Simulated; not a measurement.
Run report: AuC₂₄, single-point calculation

AuC₂₄ (slab, 25 atoms in the cell), computed with DFT, PBE, dispersion d3bj, plane waves, PAW, no spin polarisation.

The structure derives from an entry of the Crystallography Open Database. Figures and captions count atoms from 1; the log counts them from 0 in places.

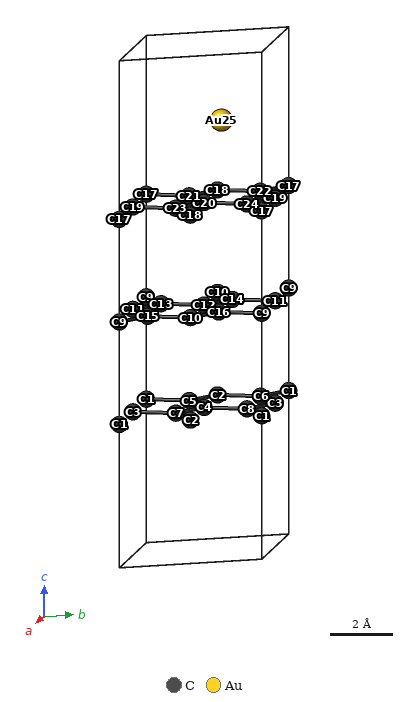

Figure 1. The structure as given in the input (ball-and-stick view of the cell of the calculation, with the vacuum cut short, seen slightly off an axis; atoms are numbered from 1 in the order of the input).

**Input**
```yaml
crystal:
  lattice:
    - [4.9299593411, 0.0, 0.0]
    - [-2.4649796706, 4.269470029, 0.0]
    - [0.0, 0.0, 25.7384336285]
  atoms:
    - { symbol: C, position: [0.0, 0.0, 0.330245436] }
    - { symbol: C, position: [0.0, 0.5, 0.330245436] }
    - { symbol: C, position: [0.5, 0.0, 0.330245436] }
    - { symbol: C, position: [0.5, 0.5, 0.330245436] }
    - { symbol: C, position: [0.1666666667, 0.3333333333, 0.3302454268] }
    - { symbol: C, position: [0.1666666667, 0.8333333333, 0.3302454268] }
    - { symbol: C, position: [0.6666666667, 0.3333333333, 0.3302454268] }
    - { symbol: C, position: [0.6666666667, 0.8333333333, 0.3302454268] }
    - { symbol: C, position: [-0.0010555117, -0.0005255726, 0.4619569129] }
    - { symbol: C, position: [-0.0010555027, 0.4994598025, 0.4619568837] }
    - { symbol: C, position: [0.4989417572, -0.0005342617, 0.4619450592] }
    - { symbol: C, position: [0.4989327143, 0.4994612316, 0.4619528982] }
    - { symbol: C, position: [0.3322819294, 0.1661340775, 0.4619561366] }
    - { symbol: C, position: [0.3322819297, 0.6661376032, 0.4619561311] }
    - { symbol: C, position: [0.8322727212, 0.1661312358, 0.4619555916] }
    - { symbol: C, position: [0.8322758004, 0.6661327781, 0.4619687952] }
    - { symbol: C, position: [-0.0046788947, -0.0020546426, 0.5936351837] }
    - { symbol: C, position: [-0.0046793421, 0.4973401316, 0.5936343246] }
    - { symbol: C, position: [0.4953011261, -0.0023672462, 0.5933348321] }
    - { symbol: C, position: [0.4950148513, 0.4974893558, 0.5935342608] }
    - { symbol: C, position: [0.1619134056, 0.3309393032, 0.5933557919] }
    - { symbol: C, position: [0.1622605654, 0.8311119865, 0.5937116088] }
    - { symbol: C, position: [0.6616933119, 0.3306588941, 0.5935710639] }
    - { symbol: C, position: [0.6616924448, 0.8309987646, 0.5935714742] }
    - { symbol: Au, position: [0.891949552, 0.6962023769, 0.7101901207] }
basis:
  ecutwfc: 420
kpoints:
  mp_grid: { grid: [6, 6, 1] }
hamiltonian:
  xc: pbe
  dispersion: d3bj
scf:
  occupations: { method: gaussian, width: 0.025 }
output:
  forces: true
  eigenvalues: true
efield:
  axis: 3
  dipole_correction: true
  ramp_width: 0.04
```

Command:
```bash
dft run input.yaml --threads 4 --pin off --max-ram 10240MiB --backend cpu --events-out ev --progress --plain --runs-dir out
```

**What the program printed**
```
Engine: dft, aarch64-unknown-linux-gnu
Pseudopotentials: kind: paw
Pseudopotential: C, paw, valence charge 4, recommended cutoff 420 eV (normal), C.paw
Pseudopotential: Au, paw, valence charge 19, recommended cutoff 420 eV (normal), Au.paw
Functional definition: PBE
  parameter kappa = 0.804
  parameter beta = 0.06672455060314922
  exchange = pbe_x(kappa = kappa, mu = beta*pi^2/3)
  correlation = pbe_c(beta = beta)
Crystal: 25 atoms, lattice volume = 541.751 Å³
Basis set: ecut = 420 eV, 10581 PW (Γ), exchange–correlation on 72×72×360 points (8 copies of the dense FFT grid, shifted against one another)
Bands: 83, of which v1, the nominal top of the filled ones, is band 58 counted from 1 (57 counted from 0)
Symmetry: 1 space group operations
Space group: P1 (ITA 1), of the structure as read, at distance tolerance 8.2e-5 Å
k-points: 20 of 36 (time reversal used)
Non-local potential: C, projectors of the file, l = 0: 2, l = 1: 2, l = 2: 1
Non-local potential: Au, projectors of the file, l = 0: 3, l = 1: 2, l = 2: 2, l = 3: 1
PAW form: soft (Blöchl's): semilocal exchange-correlation on the pseudo side does not see the compensation charge
PAW one-centre angular grid: C, 110 points (default); XC on 64 Gauss nodes
PAW one-centre angular grid: Au, 590 points (default); XC on 64 Gauss nodes
Initial density: superposition of atomic densities (neutral atoms: chi_scale 0, normalization atom), corrected by the library's trained network
Initial wavefunctions: pseudopotential atomic-orbital guess
Functional: x = pbe(κ = 0.804, μ = 0.2195149727645171), c = pbe(β = 0.06672455060314922)
SCF iter   1: F=—  HF=-19172.294387 eV  |F-HF|=—  |Δ(HF+E_count)|=         —  Δρ=2.54e-3  dr2=1.11e-1  ethr=1.77e-3  p=-0.092 e·Å  D=-3.08e-2 V/Å  ΔV_dip=0.79 eV  dr2_dipole=1.94e-3  V_vac-E_F(+/−)=5.29/4.50 eV  ⟨swp⟩=11.8  Hψ=10420  notcnv=0  defer=167
efield: sawtooth ramp at fractional position 0.0002 (placed from the atoms, in the widest stretch of the axis that holds none; the zero of the levels goes with the place), width 0.0400; the density the first Hamiltonian is built on has a dipole p = -0.092 e·Å; the dipole correction subtracts the counter field D = -3.08e-2 V/Å, which shifts the + side's vacuum level by +0.79 eV against the − side's; the planar-averaged density in the ramp window peaks in size at 4.3e-5 e/Å³
preconditioner: auto → LDOS  [insulator: Δε(μ)=0.072 eV  Ē_g=13.914 eV  σ=0.025 eV  W_gap=0.64  n_scr=94 (ndim 8)  ℏωp=16.5 eV  f_vac=0.523  D(μ)=3.76/eV (n_scr^D=8)  ε∞_Penn≈2.4  β→1.0]
SCF iter   2: F=—  HF=-19172.312104 eV  |F-HF|=—  |Δ(HF+E_count)|=   1.77e-2  Δρ=2.42e-3  dr2=3.34e-1  ethr=9.64e-5  p=-0.169 e·Å  D=-5.64e-2 V/Å  ΔV_dip=1.45 eV  dr2_dipole=9.72e-2  V_vac-E_F(+/−)=5.76/4.31 eV  ⟨swp⟩=3.4  Hψ=2975  notcnv=0  defer=357
SCF iter   3: F=—  HF=-19172.290634 eV  |F-HF|=—  |Δ(HF+E_count)|=   2.15e-2  Δρ=1.27e-3  dr2=4.99e-2  ethr=9.64e-5  p=-0.157 e·Å  D=-5.26e-2 V/Å  ΔV_dip=1.35 eV  dr2_dipole=8.96e-5  V_vac-E_F(+/−)=5.57/4.22 eV  ⟨swp⟩=2.6  Hψ=2143  notcnv=0  defer=357
SCF iter   4: F=—  HF=-19172.290031 eV  |F-HF|=—  |Δ(HF+E_count)|=   6.02e-4  Δρ=1.11e-3  dr2=3.20e-2  ethr=4.34e-5  p=-0.153 e·Å  D=-5.12e-2 V/Å  ΔV_dip=1.32 eV  dr2_dipole=5.39e-4  V_vac-E_F(+/−)=5.60/4.28 eV  ⟨swp⟩=1.7  Hψ=1322  notcnv=0  defer=357
SCF iter   5: F=—  HF=-19172.287066 eV  |F-HF|=—  |Δ(HF+E_count)|=   2.97e-3  Δρ=3.26e-4  dr2=7.65e-3  ethr=2.78e-5  p=-0.159 e·Å  D=-5.32e-2 V/Å  ΔV_dip=1.37 eV  dr2_dipole=2.12e-3  V_vac-E_F(+/−)=5.63/4.26 eV  ⟨swp⟩=1.1  Hψ=1309  notcnv=0  defer=357
SCF iter   6: F=—  HF=-19172.286796 eV  |F-HF|=—  |Δ(HF+E_count)|=   2.70e-4  Δρ=2.54e-4  dr2=1.39e-3  ethr=6.65e-6  p=-0.161 e·Å  D=-5.39e-2 V/Å  ΔV_dip=1.39 eV  dr2_dipole=3.05e-4  V_vac-E_F(+/−)=5.65/4.26 eV  ⟨swp⟩=1.6  Hψ=1443  notcnv=0  defer=357
SCF iter   7: F=—  HF=-19172.286650 eV  |F-HF|=—  |Δ(HF+E_count)|=   1.46e-4  Δρ=8.94e-5  dr2=2.82e-4  ethr=1.21e-6  p=-0.162 e·Å  D=-5.40e-2 V/Å  ΔV_dip=1.39 eV  dr2_dipole=1.32e-5  V_vac-E_F(+/−)=5.65/4.26 eV  ⟨swp⟩=2.0  Hψ=2076  notcnv=0  defer=357
SCF iter   8: F=—  HF=-19172.286660 eV  |F-HF|=—  |Δ(HF+E_count)|=   9.84e-6  Δρ=5.39e-5  dr2=1.02e-4  ethr=2.45e-7  p=-0.162 e·Å  D=-5.43e-2 V/Å  ΔV_dip=1.40 eV  dr2_dipole=5.32e-5  V_vac-E_F(+/−)=5.66/4.26 eV  ⟨swp⟩=2.0  Hψ=1405  notcnv=0  defer=357
SCF iter   9: F=—  HF=-19172.286657 eV  |F-HF|=—  |Δ(HF+E_count)|=   2.47e-6  Δρ=2.81e-5  dr2=4.44e-5  ethr=8.91e-8  p=-0.163 e·Å  D=-5.43e-2 V/Å  ΔV_dip=1.40 eV  dr2_dipole=2.12e-5  V_vac-E_F(+/−)=5.66/4.26 eV  ⟨swp⟩=1.0  Hψ=1518  notcnv=0  defer=357
SCF iter  10: F=—  HF=-19172.286503 eV  |F-HF|=—  |Δ(HF+E_count)|=   1.54e-4  Δρ=1.35e-5  dr2=1.50e-6  ethr=3.86e-8  p=-0.162 e·Å  D=-5.43e-2 V/Å  ΔV_dip=1.40 eV  dr2_dipole=3.91e-8  V_vac-E_F(+/−)=5.66/4.26 eV  ⟨swp⟩=1.0  Hψ=1482  notcnv=0  defer=357
SCF iter  11: F=—  HF=-19172.286504 eV  |F-HF|=—  |Δ(HF+E_count)|=   2.67e-7  Δρ=4.03e-6  dr2=1.71e-7  ethr=1.30e-9  p=-0.163 e·Å  D=-5.43e-2 V/Å  ΔV_dip=1.40 eV  dr2_dipole=2.47e-8  V_vac-E_F(+/−)=5.66/4.26 eV  ⟨swp⟩=2.4  Hψ=2043  notcnv=0  defer=357
SCF iter  12: F=-19172.286504 eV  HF=-19172.286504 eV  |F-HF|=1.60e-8  |Δ(HF+E_count)|=   1.05e-7  Δρ=1.73e-6  dr2=6.30e-8  ethr=8.70e-11  p=-0.163 e·Å  D=-5.43e-2 V/Å  ΔV_dip=1.40 eV  dr2_dipole=3.52e-10  V_vac-E_F(+/−)=5.66/4.26 eV  ⟨swp⟩=23.6  Hψ=11584  notcnv=0
SCF 1 converged in 12 iterations: F = -19172.286504 eV  dr2 = 6.30e-8
  greatest PAW one-centre occupation: 1.000 electrons in one spin orbital (limit 2), on the Au atom at site 24 (counted from 0), in its partial waves of l = 0
```

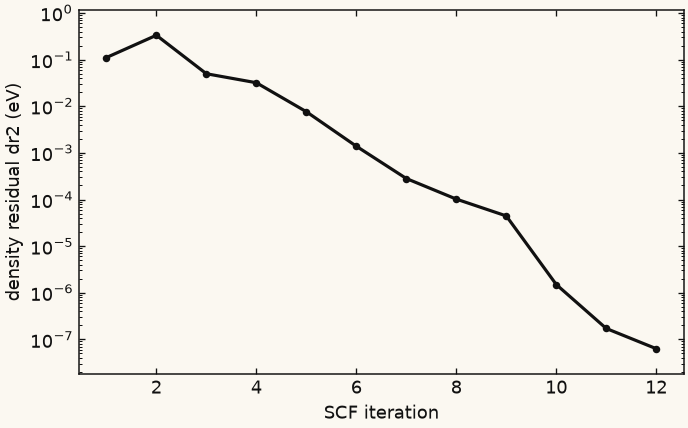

Figure 2. Convergence of the self-consistent field: density residual dr2 against the SCF iteration. The residual comes down, with one marked jump up, by a factor of about 3, at step 2.

```
SCF converged after 12 iterations
Free energy (F): -19172.286504 eV
Harris-Foulkes:  -19172.286504 eV  (|F-HF|=1.60e-8)
Internal energy: -19172.283701 eV  (E = F + TS)
E sigma→0 (E₀):  -19172.285102 eV
Entropy (-TS):   -0.002803 eV (-0.112 meV/atom)
Fermi energy:    0.431417 eV
Dipole field:    D = -0.054267 V/Å  (p = -0.162469 e·Å, saw-weighted, corrected)
Work function:   Φ+ = 5.6597 eV   Φ− = 4.2629 eV
Levels:          The Fermi level and band energies are counted from a zero that moves with the ramp; work functions are not
--- Per-component energies (eV) ---
  E_band       = -1374.567229
  E_kinetic    = 2788.061954
  E_local      = -75859.363311  (includes V_loc(G=0)·N_el)
  E_nonlocal   = 732.105702
  E_hartree    = 36596.507888
  E_xc         = -1376.568840
  E_vxc        = -1696.486455  (∫ρ·V_xc dr)
  E_paw        = -12093.422395  (= ΣΔE_a)
  E_vpaw       = -529.099848  (= ΣTr[D̂ρ^β])
  E_aug_tail   = 0.001633  (compensation charges beyond the density's cutoff)
  E_efield     = 0.004408  (sawtooth field / dipole correction)
  E_vefield    = -2.767322  (∫n·V_field dr)
  E_ewald      = 30043.858261
  E_disp       = -3.469001  (pairwise vdW)
  E_smearing   = -0.002803  (= −TS)
  E_closure    = -0.000000  (closes the sum)
  Σ components = -19172.286504   (vs F -19172.286504, Δ=0.00e0)
--- Forces (eV/Å), atoms counted from 1 ---
  atom   1  C     -0.00078254    -0.00032618     0.01147492
  atom   2  C     -0.00069758    -0.00047256     0.01147475
  atom   3  C     -0.00066979    -0.00035951     0.01137416
  atom   4  C     -0.00069792    -0.00037465     0.01144263
  atom   5  C      0.00147247     0.00082741    -0.00768187
  atom   6  C      0.00154437     0.00086883    -0.00756782
  atom   7  C      0.00147942     0.00079603    -0.00772864
  atom   8  C      0.00144856     0.00084914    -0.00772818
  atom   9  C     -0.00103396    -0.00121880     0.00165327
  atom  10  C     -0.00156880    -0.00029839     0.00165245
  atom  11  C     -0.00083745    -0.00048577     0.00016426
  atom  12  C     -0.00055425    -0.00033063     0.00147788
  atom  13  C      0.00080557     0.00090535    -0.00323574
  atom  14  C      0.00117597     0.00024999    -0.00323438
  atom  15  C      0.00125708     0.00073812    -0.00345234
  atom  16  C      0.00113842     0.00065803    -0.00377518
  atom  17  C     -0.00466597    -0.00707262    -0.00737797
  atom  18  C     -0.00844019    -0.00058987    -0.00743616
  atom  19  C      0.00571585     0.00325304     0.00821843
  atom  20  C      0.01691585     0.00968451    -0.00459352
  atom  21  C     -0.00257964    -0.00142402     0.00986231
  atom  22  C     -0.01139915    -0.00659570     0.00081040
  atom  23  C     -0.01079149     0.01086659    -0.00361562
  atom  24  C      0.00391717    -0.01472969    -0.00366090
  atom  25  Au     0.00785091     0.00458286     0.00155133
  max |Σ_I F_I| component: 6.85e-5 eV/Å
--- Band table (eV; the first three rows and the last of 20) ---
  k-point 0: bands = ["-102.4221", "-53.9380", "-53.9318", "-53.9291", "-19.1751", "-19.0807", "-18.9748", "-13.8732", "-13.8731", "-13.8730", "-13.8345", "-13.8334", "-13.8330", "-13.7923", "-13.7922", "-13.7907", "-12.8279", "-12.8277", "-12.8276", "-12.7996", "-12.7990", "-12.7973", "-12.7625", "-12.7620", "-12.7602", "-7.8129", "-7.2085", "-6.5069", "-6.0042", "-6.0042", "-6.0040", "-5.9818", "-5.9814", "-5.9764", "-5.9561", "-5.9559", "-5.9529", "-2.6092", "-2.6092", "-2.5863", "-2.5845", "-2.5752", "-2.5748", "-2.2271", "-2.2208", "-2.1825", "-2.0008", "-1.9955", "-1.9067", "-1.7555", "-1.7520", "-1.7051", "-1.1859", "-1.1137", "-1.1106", "-0.9302", "-0.9250", "-0.4164", "1.9570", "1.9591", "1.9660", "2.1225", "2.1247", "2.1458", "2.4317", "2.4318", "2.4448", "3.9936", "4.6568", "5.4511", "5.9020", "6.9324", "7.3720", "7.7053", "7.7058", "7.7137", "7.8262", "7.8287", "7.8490", "7.9649", "7.9664", "7.9760", "8.0212"]
  k-point 1: bands = ["-102.4221", "-53.9380", "-53.9318", "-53.9291", "-19.0101", "-18.9167", "-18.8118", "-15.1697", "-15.0995", "-15.0182", "-14.2938", "-14.2936", "-14.2325", "-14.2315", "-14.1602", "-14.1595", "-12.1855", "-12.1852", "-12.1362", "-12.1352", "-12.0753", "-12.0745", "-11.3438", "-11.2936", "-11.2324", "-7.6130", "-7.0125", "-6.4909", "-6.4907", "-6.4662", "-6.4635", "-6.4359", "-6.4343", "-6.3158", "-5.8410", "-5.8166", "-5.7923", "-3.2627", "-3.2426", "-3.2278", "-3.2195", "-2.9494", "-2.9260", "-2.9119", "-2.8024", "-2.4111", "-2.3917", "-2.3229", "-2.0999", "-2.0422", "-1.7456", "-1.7124", "-1.1470", "-1.1038", "-1.0869", "-0.9910", "-0.9337", "-0.2294", "2.1790", "2.1846", "2.3977", "2.4112", "2.7165", "2.7256", "2.9173", "3.2178", "3.5876", "4.2147", "4.8764", "5.6676", "6.0301", "6.5295", "7.1378", "7.6551", "7.6624", "7.7982", "7.9198", "8.0465", "8.4376", "8.4428", "8.5658", "8.5792", "8.7105"]
  k-point 2: bands = ["-102.4221", "-53.9380", "-53.9318", "-53.9291", "-18.5169", "-18.4264", "-18.3245", "-16.5754", "-16.4963", "-16.4058", "-14.7164", "-14.7161", "-14.6495", "-14.6484", "-14.5708", "-14.5700", "-11.0116", "-11.0115", "-10.9661", "-10.9654", "-10.9099", "-10.9094", "-9.2329", "-9.1913", "-9.1394", "-7.6410", "-7.6408", "-7.6111", "-7.6100", "-7.5733", "-7.5727", "-7.0181", "-6.4300", "-5.7486", "-5.3659", "-5.3417", "-5.3182", "-4.9080", "-4.8833", "-4.8550", "-4.7358", "-4.2144", "-3.7455", "-3.7222", "-3.7033", "-3.6161", "-2.6785", "-2.6646", "-2.2794", "-2.2405", "-1.8056", "-1.7781", "-1.1265", "-1.0920", "-1.0396", "-1.0230", "-0.9456", "0.2016", "2.7239", "2.7289", "2.9618", "2.9751", "3.2281", "3.2370", "4.7235", "4.8820", "5.0754", "5.3264", "5.4965", "5.6896", "6.3285", "6.7809", "7.1101", "7.5000", "7.6762", "8.0507", "8.1535", "8.2170", "8.2597", "8.6728", "8.7383", "8.8266", "8.8748"]
  k-point 19: bands = ["-102.4221", "-53.9380", "-53.9318", "-53.9291", "-17.7018", "-17.7008", "-17.6171", "-17.6141", "-17.5195", "-17.5173", "-14.8656", "-14.8653", "-14.7975", "-14.7963", "-14.7174", "-14.7165", "-10.1169", "-10.1168", "-10.0883", "-10.0868", "-10.0574", "-10.0562", "-8.5404", "-8.5404", "-8.5150", "-8.5145", "-8.4903", "-8.4899", "-7.0177", "-7.0172", "-6.9872", "-6.9837", "-6.9460", "-6.9435", "-6.0541", "-6.0363", "-5.5018", "-5.4581", "-4.8414", "-4.8129", "-4.6293", "-4.6292", "-4.6079", "-4.6032", "-4.5847", "-4.5823", "-2.7875", "-2.7760", "-2.3601", "-2.3267", "-1.8483", "-1.8234", "-1.1291", "-1.1061", "-1.0128", "-1.0119", "-0.9511", "0.4998", "3.0562", "3.0593", "3.2596", "3.2677", "3.4554", "3.4597", "4.0394", "5.9121", "5.9825", "6.0770", "6.8824", "7.1798", "7.3315", "7.4605", "7.4761", "7.6116", "7.6266", "7.7780", "7.8426", "7.8885", "7.8998", "7.9624", "8.4163", "8.4273", "8.4784"]
```

**Key numbers**

```json
{"quantity": "outcome", "value": "converged"}
{"quantity": "electrons treated", "value": "115"}
{"quantity": "free energy", "value": "−19172.2865 eV"}
{"quantity": "Fermi energy", "value": "0.431 eV"}
{"quantity": "gap on the k-point mesh", "value": "none (metallic)"}
{"quantity": "largest force (length of the vector)", "value": "0.020 eV/Å"}
{"quantity": "hardware", "value": "4 threads of Arm Neoverse V2, 128 GiB of memory available, shared host"}
{"quantity": "wall time", "value": "30 s (CPU time 2 min)"}
{"quantity": "peak memory", "value": "1.5 GiB"}
```

**Notes**

Settings chosen away from the usual ones: scf.occupations.width set to 0.025 (from 0.1). Spin–orbit coupling is left out, which matters for Au.
